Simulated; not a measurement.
**Geometry relaxation of SiC (part 1 of 2)**

- system: SiC (P6₃mc, 4 atoms in the cell)
- method: DFT LDA, scalar-relativistic, plane waves, PAW, no spin polarisation

The structure derives from an entry of the Crystallography Open Database. It belongs to a series of runs on one base structure; here: relaxed at 35 GPa. Figures and captions count atoms from 1; the log counts them from 0 in places.

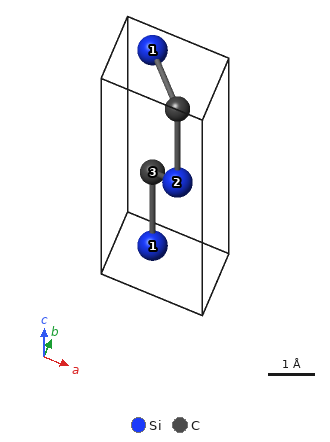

The input geometry (ball-and-stick view of the cell of the calculation, seen at an oblique angle; atoms are numbered from 1 in the order of the input). Near neighbours in the crystal (not all of them lie inside the picture): Si has 4 C at 1.83 to 1.84 Å; C has 4 Si at 1.83 to 1.84 Å.

**The input**
```yaml
crystal:
  lattice:
    - [2.9879935258, 0.0, 0.0]
    - [-1.4939967629, 2.5876782997, 0.0]
    - [0.0, 0.0, 4.9006929528]
  atoms:
    - { symbol: Si, position: [0.3333333333, 0.6666666667, 0.0046100748] }
    - { symbol: Si, position: [0.6666666667, 0.3333333333, 0.5046100748] }
    - { symbol: C, position: [0.3333333333, 0.6666666667, 0.3803899252] }
    - { symbol: C, position: [0.6666666667, 0.3333333333, 0.8803899252] }
basis:
  ecutwfc: 420
kpoints:
  mp_grid: { grid: [12, 12, 6] }
hamiltonian:
  xc: lda
scf:
  occupations: { method: fixed }
output:
  forces: true
  stress: true
  eigenvalues: true
relax:
  adjacent_minimum: "off"
  f_tol: 0.001
  max_steps: 60
  cell: { stress_tol: 0.02, p_target: 35.0 }
```

Run on 1 thread of Arm Neoverse V1, 24 GiB of memory available, shared host.

Command:
```bash
dft run input.yaml --threads 1 --pin off --max-ram 3072MiB --backend cpu --events-out ev --progress --plain --runs-dir out
```

**Output**
```
Engine: dft, aarch64-unknown-linux-gnu
Pseudopotentials: kind: paw
Pseudopotential: Si, paw, valence charge 4, recommended cutoff 420 eV (normal), Si.paw
Pseudopotential: C, paw, valence charge 4, recommended cutoff 420 eV (normal), C.paw
Functional definition: SPW92
  exchange = slater_x
  correlation = pw_c
Crystal: 4 atoms, lattice volume = 37.892 Å³
Basis set: ecut = 420 eV, 713 PW (Γ)
Bands: 12, of which v1, the nominal top of the filled ones, is band 8 counted from 1 (7 counted from 0)
Symmetry: 12 space group operations
Space group: P63mc (ITA 186), of the structure as read, at distance tolerance 3.4e-5 Å
k-points: 76 of 864 (time reversal used)
Non-local potential: Si, projectors of the file, l = 0: 2, l = 1: 2, l = 2: 2
Non-local potential: C, projectors of the file, l = 0: 2, l = 1: 2, l = 2: 1
PAW form: soft (Blöchl's): semilocal exchange-correlation on the pseudo side does not see the compensation charge
PAW frozen core: Si, regenerated for the run's functional, and the local potential with it (the file was generated under x = pbe(κ = 0.804, μ = 0.2195149727645171), c = pbe(β = 0.06672455060314922))
PAW frozen core: C, regenerated for the run's functional, and the local potential with it (the file was generated under x = pbe(κ = 0.804, μ = 0.2195149727645171), c = pbe(β = 0.06672455060314922))
PAW one-centre angular grid: Si, 110 points (default); XC on 64 Gauss nodes
PAW one-centre angular grid: C, 110 points (default); XC on 64 Gauss nodes
Initial density: superposition of atomic densities (neutral atoms: chi_scale 0, normalization atom), corrected by the library's trained network
Initial wavefunctions: pseudopotential atomic-orbital guess
Functional: x = slater, c = lda
SCF iter   1: F=—  HF=-1704.256146 eV  |F-HF|=—  |Δ(HF+E_count)|=         —  Δρ=7.67e-3  dr2=2.05e-2  ethr=1.77e-3  ⟨swp⟩=4.3  Hψ=5262  notcnv=0  defer=143
preconditioner: auto → none  [insulator: Δε(μ)=1.938 eV  Ē_g=12.396 eV  n_scr=2 (ndim 8)  ℏωp=24.1 eV  f_vac=0.000  ε∞_Penn≈4.8]
SCF iter   2: F=—  HF=-1704.250281 eV  |F-HF|=—  |Δ(HF+E_count)|=   5.86e-3  Δρ=3.36e-3  dr2=1.70e-3  ethr=1.28e-4  ⟨swp⟩=3.0  Hψ=2227  notcnv=0  defer=146
SCF iter   3: F=—  HF=-1704.249821 eV  |F-HF|=—  |Δ(HF+E_count)|=   4.61e-4  Δρ=1.37e-3  dr2=2.88e-4  ethr=1.06e-5  ⟨swp⟩=2.9  Hψ=1644  notcnv=0  defer=146
SCF iter   4: F=—  HF=-1704.249743 eV  |F-HF|=—  |Δ(HF+E_count)|=   7.79e-5  Δρ=2.44e-4  dr2=9.30e-6  ethr=1.80e-6  ⟨swp⟩=1.0  Hψ=912  notcnv=0  defer=5
SCF iter   5: F=—  HF=-1704.249741 eV  |F-HF|=—  |Δ(HF+E_count)|=   2.22e-6  Δρ=1.43e-5  dr2=2.85e-8  ethr=5.81e-8  ⟨swp⟩=2.0  Hψ=1480  notcnv=0
SCF iter   6: F=-1704.249741 eV  HF=-1704.249741 eV  |F-HF|=2.05e-11  |Δ(HF+E_count)|=   4.98e-9  Δρ=1.77e-6  dr2=4.48e-10  ethr=1.78e-10  ⟨swp⟩=3.9  Hψ=4769  notcnv=0
SCF 1 converged in 6 iterations: F = -1704.249741 eV  dr2 = 4.48e-10
  greatest PAW one-centre occupation: 0.650 electrons in one spin orbital (limit 2), on the C atom at site 3 (counted from 0), in its partial waves of l = 0
relax step   1: F+E_penalty+E_count = -1704.24974054 eV  Δ(F+E_penalty+E_count) = +0.000e0 eV  max|allowed force component| = 1.229e-4 eV/Å  Δτ_max = 0.0000 Å  P = +17.999 GPa  Ω = 37.892 Å³  (6 SCF iters, dr2 threshold 1.00e-7 eV, accepted)
Crystal: 4 atoms, lattice volume = 36.686 Å³
Basis set: ecut = 420 eV, 701 PW (Γ)
Initial density: handed on by an earlier stage of this run
Initial wavefunctions: those handed on with the density
iter 1 solved again at ethr=2.39e-4 eV; its pass at ethr=3.10e-3 eV (dr2=3.82e-2 eV) is discarded
SCF iter   1: F=—  HF=-1704.092749 eV  |F-HF|=—  |Δ(HF+E_count)|=         —  Δρ=9.56e-3  dr2=3.86e-2  ethr=2.39e-4  ⟨swp⟩=1.0  Hψ=5489  notcnv=0  defer=112
preconditioner: auto → none  [insulator: Δε(μ)=2.085 eV  Ē_g=12.721 eV  n_scr=2 (ndim 8)  ℏωp=24.5 eV  f_vac=0.000  ε∞_Penn≈4.7]
SCF iter   2: F=—  HF=-1704.079931 eV  |F-HF|=—  |Δ(HF+E_count)|=   1.28e-2  Δρ=2.07e-3  dr2=1.19e-3  ethr=2.39e-4  ⟨swp⟩=2.0  Hψ=1670  notcnv=0  defer=147
SCF iter   3: F=—  HF=-1704.079474 eV  |F-HF|=—  |Δ(HF+E_count)|=   4.58e-4  Δρ=5.97e-4  dr2=1.05e-4  ethr=7.43e-6  ⟨swp⟩=2.0  Hψ=1546  notcnv=0  defer=147
SCF iter   4: F=—  HF=-1704.079420 eV  |F-HF|=—  |Δ(HF+E_count)|=   5.34e-5  Δρ=7.11e-5  dr2=1.12e-6  ethr=6.59e-7  ⟨swp⟩=2.0  Hψ=1514  notcnv=0  defer=4
SCF iter   5: F=-1704.079420 eV  HF=-1704.079420 eV  |F-HF|=1.23e-9  |Δ(HF+E_count)|=   1.84e-7  Δρ=4.93e-6  dr2=5.52e-9  ethr=2.50e-9  ⟨swp⟩=6.9  Hψ=5392  notcnv=0
SCF 2 converged in 5 iterations: F = -1704.079420 eV  dr2 = 5.52e-9
  greatest PAW one-centre occupation: 0.655 electrons in one spin orbital (limit 2), on the C atom at site 3 (counted from 0), in its partial waves of l = 0
relax step   2: F+E_penalty+E_count = -1704.07942002 eV  Δ(F+E_penalty+E_count) = +1.703e-1 eV  max|allowed force component| = 6.426e-3 eV/Å  Δτ_max = 0.0002 Å  P = +28.312 GPa  Ω = 36.686 Å³  energy of the carried Pulay correction = +3.076e-3 eV  (5 SCF iters, dr2 threshold 4.00e-7 eV, accepted)
Crystal: 4 atoms, lattice volume = 35.944 Å³
iter 1 solved again at ethr=1.02e-4 eV; its pass at ethr=3.10e-3 eV (dr2=1.63e-2 eV) is discarded
SCF iter   1: F=—  HF=-1703.939567 eV  |F-HF|=—  |Δ(HF+E_count)|=         —  Δρ=6.21e-3  dr2=1.58e-2  ethr=1.02e-4  ⟨swp⟩=1.0  Hψ=5022  notcnv=0  defer=115
preconditioner: auto → none  [insulator: Δε(μ)=2.000 eV  Ē_g=12.850 eV  n_scr=2 (ndim 8)  ℏωp=24.8 eV  f_vac=0.000  ε∞_Penn≈4.7]
SCF iter   2: F=—  HF=-1703.934203 eV  |F-HF|=—  |Δ(HF+E_count)|=   5.36e-3  Δρ=1.27e-3  dr2=4.19e-4  ethr=9.89e-5  ⟨swp⟩=2.0  Hψ=1670  notcnv=0  defer=147
SCF iter   3: F=—  HF=-1703.934037 eV  |F-HF|=—  |Δ(HF+E_count)|=   1.66e-4  Δρ=3.81e-4  dr2=4.10e-5  ethr=2.62e-6  ⟨swp⟩=2.1  Hψ=1441  notcnv=0  defer=144
SCF iter   4: F=—  HF=-1703.934016 eV  |F-HF|=—  |Δ(HF+E_count)|=   2.12e-5  Δρ=4.80e-5  dr2=4.81e-7  ethr=2.56e-7  ⟨swp⟩=2.0  Hψ=1512  notcnv=0
SCF iter   5: F=-1703.934016 eV  HF=-1703.934016 eV  |F-HF|=3.94e-10  |Δ(HF+E_count)|=   9.85e-8  Δρ=2.99e-6  dr2=1.64e-9  ethr=2.50e-9  ⟨swp⟩=6.2  Hψ=5244  notcnv=0
SCF 3 converged in 5 iterations: F = -1703.934016 eV  dr2 = 1.64e-9
  greatest PAW one-centre occupation: 0.659 electrons in one spin orbital (limit 2), on the C atom at site 3 (counted from 0), in its partial waves of l = 0
relax step   3: F+E_penalty+E_count = -1703.93401552 eV  Δ(F+E_penalty+E_count) = +1.454e-1 eV  max|allowed force component| = 7.880e-3 eV/Å  Δτ_max = 0.0002 Å  P = +35.427 GPa  Ω = 35.944 Å³  energy of the carried Pulay correction = +5.018e-3 eV  (5 SCF iters, dr2 threshold 4.00e-7 eV, accepted)
Crystal: 4 atoms, lattice volume = 35.988 Å³
iter 1 solved again at ethr=3.73e-7 eV; its pass at ethr=3.10e-3 eV (dr2=5.97e-5 eV) is discarded
SCF iter   1: F=—  HF=-1703.943536 eV  |F-HF|=—  |Δ(HF+E_count)|=         —  Δρ=3.77e-4  dr2=5.82e-5  ethr=3.73e-7  ⟨swp⟩=1.0  Hψ=4864  notcnv=0
preconditioner: auto → none  [insulator: Δε(μ)=1.906 eV  Ē_g=12.802 eV  n_scr=2 (ndim 8)  ℏωp=24.8 eV  f_vac=0.000  ε∞_Penn≈4.7]
SCF iter   2: F=—  HF=-1703.943516 eV  |F-HF|=—  |Δ(HF+E_count)|=   1.97e-5  Δρ=7.67e-5  dr2=1.54e-6  ethr=3.64e-7  ⟨swp⟩=2.0  Hψ=1513  notcnv=0
SCF iter   3: F=-1703.943515 eV  HF=-1703.943515 eV  |F-HF|=9.23e-8  |Δ(HF+E_count)|=   6.13e-7  Δρ=2.28e-5  dr2=1.46e-7  ethr=2.50e-9  ⟨swp⟩=6.8  Hψ=5350  notcnv=0
SCF 4 converged in 3 iterations: F = -1703.943515 eV  dr2 = 1.46e-7
  greatest PAW one-centre occupation: 0.658 electrons in one spin orbital (limit 2), on the C atom at site 3 (counted from 0), in its partial waves of l = 0
relax step   4: F+E_penalty+E_count = -1703.94351520 eV  Δ(F+E_penalty+E_count) = -9.500e-3 eV  max|allowed force component| = 3.486e-3 eV/Å  Δτ_max = 0.0001 Å  P = +34.992 GPa  Ω = 35.988 Å³  energy of the carried Pulay correction = +4.902e-3 eV  (3 SCF iters, dr2 threshold 4.00e-7 eV, accepted)
Crystal: 4 atoms, lattice volume = 35.987 Å³
iter 1 solved again at ethr=1.14e-9 eV; its pass at ethr=3.10e-3 eV (dr2=1.83e-7 eV) is discarded
SCF iter   1: F=—  HF=-1703.943391 eV  |F-HF|=—  |Δ(HF+E_count)|=         —  Δρ=2.71e-5  dr2=1.87e-7  ethr=1.14e-9  ⟨swp⟩=1.1  Hψ=4915  notcnv=0
preconditioner: auto → none  [insulator: Δε(μ)=1.912 eV  Ē_g=12.804 eV  n_scr=2 (ndim 8)  ℏωp=24.8 eV  f_vac=0.000  ε∞_Penn≈4.7]
SCF iter   2: F=—  HF=-1703.943391 eV  |F-HF|=—  |Δ(HF+E_count)|=   8.33e-8  Δρ=1.06e-5  dr2=2.74e-8  ethr=1.14e-9  ⟨swp⟩=2.2  Hψ=1438  notcnv=0
SCF iter   3: F=—  HF=-1703.943391 eV  |F-HF|=—  |Δ(HF+E_count)|=   1.28e-8  Δρ=2.20e-6  dr2=1.08e-9  ethr=1.71e-10  ⟨swp⟩=2.3  Hψ=1510  notcnv=0
SCF iter   4: F=-1703.943391 eV  HF=-1703.943391 eV  |F-HF|=4.89e-11  |Δ(HF+E_count)|=  3.16e-10  Δρ=5.52e-7  dr2=9.74e-11  ethr=4.75e-12  ⟨swp⟩=5.0  Hψ=3478  notcnv=0
SCF 5 converged in 4 iterations: F = -1703.943391 eV  dr2 = 9.74e-11
relax step   5: F+E_penalty+E_count = -1703.94339060 eV  Δ(F+E_penalty+E_count) = +1.246e-4 eV  max|allowed force component| = 1.676e-3 eV/Å  Δτ_max = 0.0000 Å  P = +34.996 GPa  Ω = 35.987 Å³  energy of the carried Pulay correction = +4.904e-3 eV  (4 SCF iters, dr2 threshold 7.59e-10 eV, accepted)
iter 1 solved again at ethr=2.51e-10 eV; its pass at ethr=3.10e-3 eV (dr2=4.01e-8 eV) is discarded
SCF iter   1: F=—  HF=-1703.943310 eV  |F-HF|=—  |Δ(HF+E_count)|=         —  Δρ=1.18e-5  dr2=4.36e-8  ethr=2.51e-10  ⟨swp⟩=2.4  Hψ=5290  notcnv=0
preconditioner: auto → none  [insulator: Δε(μ)=1.913 eV  Ē_g=12.805 eV  n_scr=2 (ndim 8)  ℏωp=24.8 eV  f_vac=0.000  ε∞_Penn≈4.7]
SCF iter   2: F=—  HF=-1703.943310 eV  |F-HF|=—  |Δ(HF+E_count)|=   1.78e-8  Δρ=3.42e-6  dr2=2.71e-9  ethr=2.51e-10  ⟨swp⟩=2.4  Hψ=1415  notcnv=0
SCF iter   3: F=-1703.943310 eV  HF=-1703.943310 eV  |F-HF|=5.05e-11  |Δ(HF+E_count)|=  8.96e-10  Δρ=8.66e-7  dr2=1.36e-10  ethr=1.10e-12  ⟨swp⟩=5.2  Hψ=3536  notcnv=0
SCF 6 converged in 3 iterations: F = -1703.943310 eV  dr2 = 1.36e-10
relax step   6: F+E_penalty+E_count = -1703.94330996 eV  Δ(F+E_penalty+E_count) = +8.064e-5 eV  max|allowed force component| = 5.502e-5 eV/Å  Δτ_max = 0.0000 Å  P = +35.000 GPa  Ω = 35.987 Å³  energy of the carried Pulay correction = +4.905e-3 eV  (3 SCF iters, dr2 threshold 1.76e-10 eV, accepted)
Initial wavefunctions: pseudopotential atomic-orbital guess (no wavefunctions were taken with the density)
iter 1 solved again at ethr=5.86e-8 eV; its pass at ethr=3.10e-3 eV (dr2=9.37e-6 eV) is discarded
SCF iter   1: F=—  HF=-1703.939563 eV  |F-HF|=—  |Δ(HF+E_count)|=         —  Δρ=2.41e-4  dr2=3.10e-6  ethr=5.86e-8  ⟨swp⟩=3.1  Hψ=7844  notcnv=0  defer=149
preconditioner: auto → none  [insulator: Δε(μ)=1.912 eV  Ē_g=12.805 eV  n_scr=2 (ndim 8)  ℏωp=24.8 eV  f_vac=0.000  ε∞_Penn≈4.7]
SCF iter   2: F=—  HF=-1703.939565 eV  |F-HF|=—  |Δ(HF+E_count)|=   2.58e-6  Δρ=1.17e-4  dr2=6.23e-7  ethr=1.94e-8  ⟨swp⟩=2.1  Hψ=1523  notcnv=0  defer=121
SCF iter   3: F=—  HF=-1703.939564 eV  |F-HF|=—  |Δ(HF+E_count)|=   9.65e-7  Δρ=2.92e-5  dr2=8.21e-8  ethr=3.90e-9  ⟨swp⟩=2.0  Hψ=1486  notcnv=0  defer=1
SCF iter   4: F=—  HF=-1703.939564 eV  |F-HF|=—  |Δ(HF+E_count)|=   8.99e-9  Δρ=1.70e-6  dr2=2.56e-10  ethr=5.13e-10  ⟨swp⟩=2.1  Hψ=1427  notcnv=0  defer=1
SCF iter   5: F=-1703.939564 eV  HF=-1703.939564 eV  |F-HF|=9.09e-13  |Δ(HF+E_count)|=  5.96e-11  Δρ=8.67e-8  dr2=1.38e-12  ethr=1.00e-12  ⟨swp⟩=6.7  Hψ=6275  notcnv=0
SCF 7 converged in 5 iterations: F = -1703.939564 eV  dr2 = 1.38e-12
relax step   7: F+E_penalty+E_count = -1703.93956431 eV  Δ(F+E_penalty+E_count) = +3.746e-3 eV  max|allowed force component| = 1.235e-4 eV/Å  Δτ_max = 0.0000 Å  P = +34.810 GPa  Ω = 35.987 Å³  stress off target by 1.92e-1 GPa  SCF on the basis re-selected at this cell (its energy is not comparable with the rows above)  (5 SCF iters)
basis re-selected at this cell: Δ(F+E_penalty+E_count) = +3.746e-3 eV, ΔP = -0.190 GPa vs the last step (what re-selecting the basis moved, of the pressure what is left beyond the Pulay correction that the steps carried, after the strain that the cell walked since its last selection, with what the two solves' SCF thresholds leave and, on support functions, any second-order correction that the steps lacked; it is no measure of the basis error at this ecutwfc). This SCF's stress stands 1.92e-1 GPa from its target on what of the cell is left free (relax.cell.stress_tol is 2.00e-2 GPa) and its largest allowed force component is 1.24e-4 eV/Å (relax.f_tol is 1.00e-3 eV/Å): not within both, so this SCF does not close the relaxation
Crystal: 4 atoms, lattice volume = 35.968 Å³
iter 1 solved again at ethr=7.08e-8 eV; its pass at ethr=3.10e-3 eV (dr2=1.13e-5 eV) is discarded
```

Run time: the LDA cell relaxation behind this (4 atoms in its input) needed 37 s of wall time on one thread of Arm Neoverse V1. The machine was shared, and the program was a development build.
